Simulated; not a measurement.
# SiO2 (P3_121): C_Si, q = −1, part 2 of 2

Aim: the structure, spin and electronic states of C_Si in SiO2 (P3_121) with charge −1. The model is a cell of 72 host atoms with 1 Si taken out and 1 C put in.

Plane-wave PAW DFT, r2SCAN; relaxation and single points of a defect supercell at fixed charge in a uniform background.

So far: Starting point; Geometry, r2SCAN.

## Step 2: Geometry, r2SCAN (continued)

Level of this step: plane-wave PAW DFT, r2SCAN; relaxation of all atoms of a defect supercell at fixed charge in a uniform background; PAW set soft_1.

The steps of the relaxation:

```
step  energy less that of the first step (eV)  largest force component (eV/Å)
   1                                   0.0000                          3.8968
   2                                  -1.9521                          2.3749
   3                                  -3.8356                          2.4322
   4                                  -4.2227                          2.5946
   5                                  -4.7204                          1.3105
   6                                  -5.1019                          0.8911
   7                                  -5.1884                          0.2263
   8                                  -5.2040                          0.5438
   9                                  -5.2398                          0.1528
  10                                  -5.2527                          0.1876
  11                                  -5.2664                          0.0609
  12                                  -5.2688                          0.0704
  13                                  -5.2723                          0.0607
  14                                  -5.2739                          0.0331
  15                                  -5.2743                          0.0663
  16                                  -5.2747                          0.0143
  17                                  -5.2747                          0.0143
```

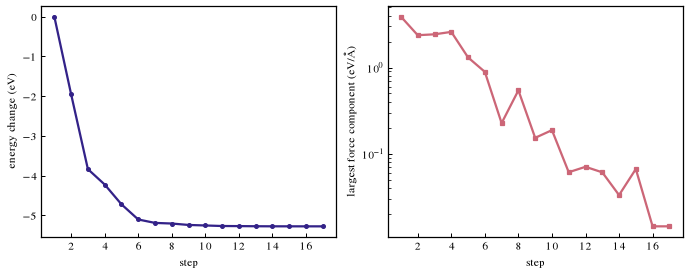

Energy and largest force along the relaxation.

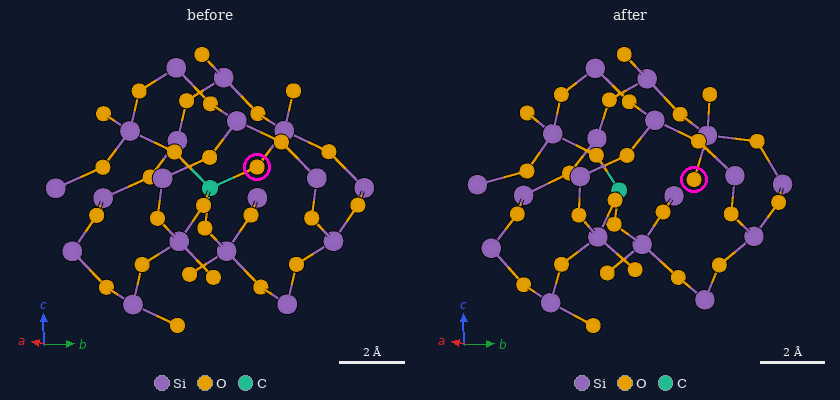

Before and after: the atoms that start within 5 Å of the centre. O14, which moves most, is ringed if it is among them.

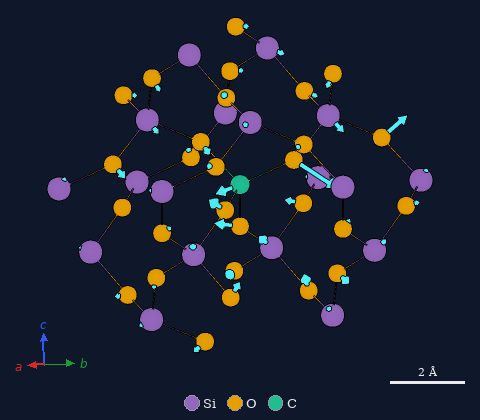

Displacements in the relaxation from the typed sites near the centre, exaggerated, the mean shift taken out; the longest in the cell stands for 0.78 Å.

The atoms that moved most (Å, from the sites as typed, ahead of the random displacement, the mean shift of all atoms taken out):

```
atom      dx      dy      dz  length
 O14  -0.474   0.452  -0.428   0.782
 O34  -0.142   0.313   0.286   0.447
  O9  -0.134  -0.290   0.127   0.344
 C10   0.042  -0.315  -0.115   0.338
  O4   0.210  -0.255   0.047   0.334
  O6   0.177   0.028   0.203   0.271
 O44   0.233   0.022  -0.057   0.241
 Si2   0.198  -0.045   0.128   0.239
```

The largest force component ends at 0.0143 eV/Å, within the tolerance of 0.02 eV/Å. The energy fell by 5.27 eV, counted from the randomly displaced start.

Neighbours of C10 at the end:

```
atom  distance (Å)
  O9         1.371
 O16         1.375
  O4         1.377
 O14         2.411
Si12         2.751
 Si2         2.785
Si38         2.832
 O32         3.099
```

## Step 3: Levels and charges at this geometry

The relaxed structure is kept and the sampling changed to a 2×2×2 shifted mesh. This run also reports how far each state near the gap is spread, and the spin density at the nuclei.

The sampling is now a 2×2×2 shifted mesh.

Input file qm1_M1.point/input.yaml:

```yaml
crystal:
  checkpoint: "../qm1_M1.relax.run"
  host: checkpoint
total_charge: -1
basis:
  ecutwfc: 500
  xc_grid: 2
hamiltonian:
  xc: r2scan
  pseudopotentials: { kind: paw, paw: { folder: soft_1 } }
kpoints:
  mp_grid: { grid: [2, 2, 2], shift: [0.5, 0.5, 0.5] }
magnetization:
  spin_polarized: true
  initial_magnetization: 1
  spin_locking: { lock_magnetization: hard }
scf:
  occupations: { method: fermi_dirac, width: 0.01 }
  max_iter: 100
output:
  forces: true
  eigenvalues: true
  charged_corrections:
    epsilon: [2.49, 2.49, 2.52]
    static_epsilon: [4.64, 4.64, 4.86]
    defect_position: [0.265514, 0.265514, 0.5]
  eigenstates: { localisation: true }
  populations: true
  efg: {}
  band_densities: [{ bands: [v1, v1] }, { bands: [c1, c1] }]
  write_density: true
  write_potential: true
  volumetric_format: npy
  elf: true
checkpoint:
  read: "../qm1_M1.relax.run"
  write: "../qm1_M1.point.run"
  compress: false
  write_wavefunctions: false
  write_every: 100000
```

On the command line:

```
$ dft run input.yaml --threads 4 --pin off --max-ram 7536MiB --backend cpu --events-out ev --progress --plain --runs-dir out
```

Numbers of over 12 decimals in the logs are rounded to 6 here.

What it wrote:

```text
[...]
crystal.checkpoint: the structure is that of <dir>, a `relax` run, at its step 17: its result, under r2scan at a charge of -1 e; 72 atoms read, 0 with a starting moment; crystal.structure_sha256 for this input is
[...]
Crystal: 72 atoms, lattice volume = 908.797 Å³
Basis set: ecut = 500 eV, 23025 PW (Γ), exchange–correlation on 144×144×160 points (8 copies of the dense FFT grid, shifted against one another)
Bands: 265, of which v1, the nominal top of the filled ones, is band 193 counted from 1 (192 counted from 0)
Symmetry: 1 space group operations
[...]
k-points: 4 of 8 (time reversal used)
[...]
Stability of the state it starts from, as read at its close in the collinear treatment: not read, because the mixer in use, unlike msr1, does not test its closes by its own steps (another_mixer); its run was given moments
Starting moments: Σ|m| = 1 μB on 72 of 72 sites; this step starts from the density that it was given
[...]
SCF iter   5: F=-42319.563601 eV  HF=-42319.563601 eV  |F-HF|=9.66e-9  |Δ(HF+E_count)|=   3.37e-8  Δρ=1.19e-6 (↑1.17e-6 ↓1.19e-6)  dr2=4.29e-8  dr2_τ=3.46e-10  dr2_m=3.10e-10  M=1.000 μB ∫|m|=1.097 μB  ethr=2.60e-11  ⟨swp⟩=12.6  Hψ=13977  notcnv=0
SCF 1 converged in 5 iterations: F = -42319.563601 eV  dr2 = 4.29e-8
[...]
this state was not tested for a lower state beside it, because the mixer in use, unlike msr1, does not test its closes by its own steps (another_mixer; see scf.mixing.algorithm and scf.lower_state_search)
SCF converged after 5 iterations
Magnetization: 1.0000 μB (193.0000 up, 192.0000 down)
Absolute magnetization: 1.1001 μB (∫|ρ↑−ρ↓|, with the PAW one-centre terms)
[...]
Per-site moments (μB) at R_I (Å): [(7.381989836376884e-6, 0.663079), (0.00196376, 0.666125), (0.000132791, 0.663265), [... 69 left out ...]
Free energy (F): -42319.563601 eV
[...]
Internal energy: -42319.563601 eV  (E = F + TS)
E sigma→0 (E₀):  -42319.563601 eV
Fermi energy:    7.588925 (↑ 7.608021, ↓ 6.409640) eV
[...]
--- Forces (eV/Å), atoms counted from 1 ---
  atom   1  Si    -0.00176391     0.00022813     0.00294472
  atom   2  Si     0.00575395    -0.00007679    -0.00131843
  [... 1 atom left out ...]
  atom   4  O      0.00535711    -0.00169270     0.00197323
  [... 4 atoms left out ...]
  atom   9  O      0.00434430    -0.00157868    -0.00286915
  atom  10  C     -0.01465861     0.00912673    -0.00614027
  [... 1 atom left out ...]
  atom  12  Si     0.00250329    -0.00812318    -0.00068152
  [... 1 atom left out ...]
  atom  14  O     -0.00040931     0.00072875     0.00951675
  [... 1 atom left out ...]
  atom  16  O      0.00056763    -0.00037442    -0.00108415
  [... 13 atoms left out ...]
  atom  30  Si     0.00032962     0.00158425    -0.01377804
  [... 1 atom left out ...]
  atom  32  O      0.00064420    -0.00035474     0.00020911
  [... 5 atoms left out ...]
  atom  38  Si    -0.00295104    -0.00623916     0.00054949
  [... 34 atoms left out ...]
  max |Σ_I F_I| component: 4.80e-3 eV/Å
--- PAW observables at the nuclei: V_zz in 10²¹ V/m², potentials from the cell's mean, atoms counted from 1 ---
  [... 2 lines on atoms farther from the defect left out ...]
  atom   2  Si V_zz =    +1.112690   η = 0.5449   by run symmetry: allowed
            electrostatic potential = -1353.559478 V   contact ρ = 12844.956216 e/Å³   contact ρ_s (e/Å³): all electrons +0.131000, valence +0.131246
  [... 2 lines on atoms farther from the defect left out ...]
  atom   4  O  V_zz =   +15.496071   η = 0.3961   by run symmetry: allowed
[...]
atom   9  O  V_zz =   +16.509106   η = 0.1737   by run symmetry: allowed
[...]
atom  10  C  V_zz =    -6.056306   η = 0.0561   by run symmetry: allowed
[...]
atom  12  Si V_zz =    -1.257429   η = 0.8076   by run symmetry: allowed
[...]
atom  14  O  V_zz =    +3.868806   η = 0.1417   by run symmetry: allowed
[...]
atom  16  O  V_zz =   +16.019356   η = 0.2596   by run symmetry: allowed
[...]
atom  30  Si V_zz =    -5.845302   η = 0.2033   by run symmetry: allowed
[...]
atom  32  O  V_zz =    +8.575148   η = 0.2415   by run symmetry: allowed
[...]
atom  38  Si V_zz =    -1.423167   η = 0.9878   by run symmetry: allowed
[...]
F Makov-Payne    = n/a  (the rows are of the electrons' constant alone; dft place-levels tells what screens the charge)
[...]
--- Band table (eV; the first three rows and the last of 8) ---
[...]
[... further k-points left out ...]
--- Löwdin populations: 72 sites ---
  site symbol       q [e]    m [muB]
     0     Si      2.2049     0.0001
     1     Si      2.2030     0.0050
  [... 1 atom left out ...]
     3      O      6.5477     0.0395
  [... 4 atoms left out ...]
     8      O      6.5457     0.0306
     9      C      3.4051     0.7420
  [... 1 atom left out ...]
    11     Si      2.2242     0.0230
  [... 1 atom left out ...]
    13      O      6.8806     0.0614
  [... 1 atom left out ...]
    15      O      6.5453     0.0319
  [... 13 atoms left out ...]
    29     Si      2.3077    -0.0003
  [... 1 atom left out ...]
    31      O      6.7982     0.0029
  [... 5 atoms left out ...]
    37     Si      2.2167     0.0203
  [... 34 atoms left out ...]
  spilling = 0.013539 (of n_electrons = 385.000000)
--- Band densities, each state counted as filled ---
  window                                       electrons  max residual (eV)  cut levels
  bands: [v1, v1]                    1.000000 + 1.000000             1.9e-4           0
  bands: [c1, c1]                    1.000000 + 1.000000             1.4e-4           0
```

Elapsed: 3 min, on 4 threads of Arm Neoverse V2, shared host; peak memory 6.1 GiB; 12 min of CPU time.

Under r2SCAN at a 2×2×2 shifted mesh the largest force component on this structure is 0.02 eV/Å.

From eigenstates.tsv, first k-point; energies on the run's zero. The participation number counts the atoms that a state is spread over, of 72; bands count from 0.

```
spin  band  energy (eV)  occupation  participation  largest share on  share
down   186        1.822        1.00           32.6               O44   0.07
down   187        1.947        1.00           10.0               O34   0.25
down   188        1.977        1.00            7.0                O4   0.26
down   189        2.522        1.00            2.5               O14   0.62
down   190        3.907        1.00            1.6               O14   0.79
down   191        3.987        1.00            1.7               O14   0.75
down   192        9.226        0.00           59.1               C10   0.06
down   193        9.627        0.00            6.2               C10   0.38
down   194        9.968        0.00           51.0               C10   0.04
down   195       10.041        0.00           48.7                O5   0.05
down   196       10.267        0.00           53.5               C10   0.03
  up   187        1.923        1.00            9.1                O4   0.24
  up   188        1.943        1.00           11.6               O34   0.23
  up   189        2.452        1.00            2.6               O14   0.60
  up   190        3.632        1.00            2.3               O14   0.65
  up   191        3.862        1.00            1.5               O14   0.81
  up   192        6.346        1.00            3.8               C10   0.46
  up   193        9.271        0.00           63.7               O41   0.02
  up   194        9.929        0.00           49.0               O23   0.04
  up   195       10.032        0.00           48.8                O5   0.04
  up   196       10.221        0.00           56.5               O67   0.03
  up   197       10.690        0.00           54.1               O33   0.04
```

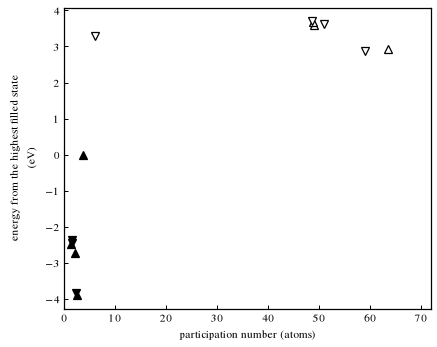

States next to the filling edge at the first k-point: energy against spread. Filled marks are occupied, open marks empty; triangles up and down are the spins.

Under r2SCAN at the first k-point of a 2×2×2 shifted mesh, the highest filled state is spin up, spread over 4 of 72 atoms, and the lowest empty one, 2.88 eV above it, is spin down, spread over 59 of 72 atoms.

Valence electrons by atom (Löwdin), nearest atoms first, with the excess over far atoms of the same element, which can also hold differences between inequivalent host sites (the log counts sites from 0):

```
atom  distance from the centre (Å)  electrons  excess
 C10                          0.34      3.405       -
  O9                          1.43      6.546  -0.251
 O16                          1.49      6.545  -0.251
  O4                          1.57      6.548  -0.249
 O14                          2.10      6.881   0.084
 Si2                          2.83      2.203  -0.004
Si12                          2.92      2.224   0.017
Si38                          2.95      2.217   0.010
```

The largest moments in the atoms' spheres: C10 0.33, O14 0.06, O4 0.03, O16 0.03, O9 0.03, Si12 0.01 μB.

Contact couplings A = (2/3) μ0 ge μB gN μN ρs / (2S h), for each element's most abundant magnetic isotope:

```
atom  isotope  distance from the centre (Å)  contact spin density (e/Å³)  A (MHz)
 C10      13C                          0.34                         4.42    736.9
 O16      17O                          1.49                         1.10    -98.8
  O9      17O                          1.43                        0.847    -76.1
Si12     29Si                          2.92                        0.572    -75.4
 O14      17O                          2.10                        0.831    -74.7
Si38     29Si                          2.95                        0.409    -53.8
 Si2     29Si                          2.83                        0.131    -17.3
  O4      17O                          1.57                        0.124    -11.2
 O32      17O                          3.36                        0.100     -9.0
 O33      17O                          4.11                       0.0958     -8.6
```

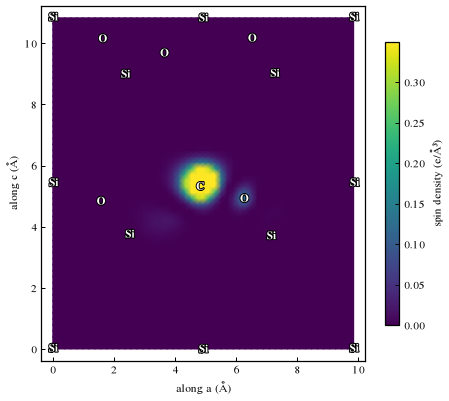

Spin density in the ac plane at fractional y = 0.266, through the centre, with atoms of Si and O and C within 0.45 Å of it.

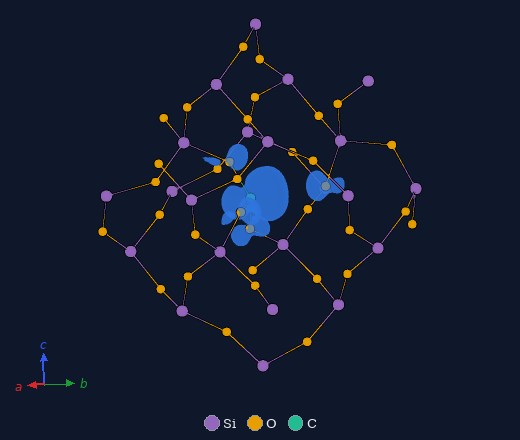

Surface of spin density = 0.046 e/Å³, which holds about 70 % of the integral of its size. Atoms within 5.5 Å of the centre are drawn.

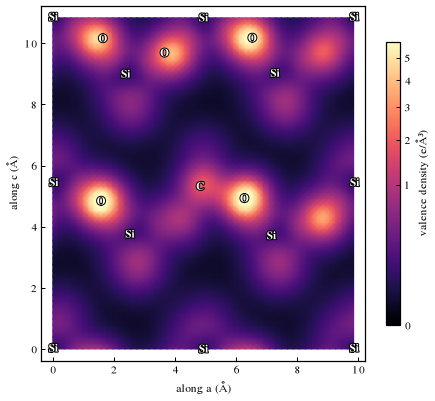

Valence density in the ac plane at fractional y = 0.266, through the centre, with atoms of Si and O and C within 0.45 Å of it. It is the smooth field of the valence electrons, not physical close to the nuclei. The colour scale is stretched toward low values.

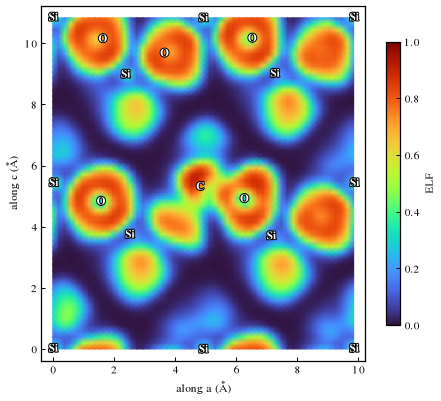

ELF in the ac plane at fractional y = 0.266, through the centre, with atoms of Si and O and C within 0.45 Å of it. It is the smooth field of the valence electrons, not physical close to the nuclei.

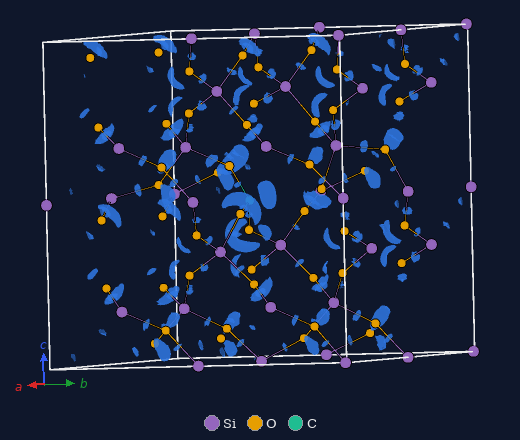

Surface of ELF = 0.85. Bonds to atoms that aren't drawn are left out.

## Step 4: Results

```json
{
 "charge": "−1",
 "total moment": "1.00 μB, locked in the input",
 "energy gained in the first finished relaxation of this state as set up": "5.27 eV, from the randomly displaced start",
 "largest displacement from the ideal sites": "0.78 Å",
 "neighbours of C10": "O 1.37, O 1.37, O 1.38, O 2.41, Si 2.75, Si 2.78, Si 2.83 Å",
 "move of C10 off its site": "0.34 Å",
 "highest filled state at the first k-point": "spin up, spread over 4 of 72 atoms",
 "lowest empty state at the first k-point": "2.88 eV above it, spin down, spread over 59 of 72 atoms",
 "largest contact hyperfine coupling": "737 MHz (13C, C10)"
}
```

**Reading.** At charge −1 the cell relaxes by 5.27 eV from its start (a figure that depends in part on that start) in its first finished relaxation; after the last one (r2SCAN) atoms stand up to 0.78 Å from the ideal sites; at the first k-point the highest filled state is spread over 4 of 72 atoms and the lowest empty one lies 2.88 eV above it. The energy fell by 5.275 eV from the randomly displaced start; against the sites as typed, O14 ends farthest off, by 0.78 Å, once the mean shift is taken out. What this leaves open: r2SCAN makes the gap too small and tends to spread out bound carriers.

[Logs are printed without paths, hosts, clocks, repeated set-up lines and the standing remarks that a program may print on its own settings, such as how far it seeks lower states.]

[Hosts, paths, dates, database ids (printed as entryN), source tags and the programs' standing remarks are cut or masked in the printed files.]

[A defect's name tells the site on which it was built; relaxed atoms can leave that site.]

[For some hosts the program warned that the k-mesh of the response run may be too coarse for force constants and the static dielectric constant; such warnings are not shown here.]
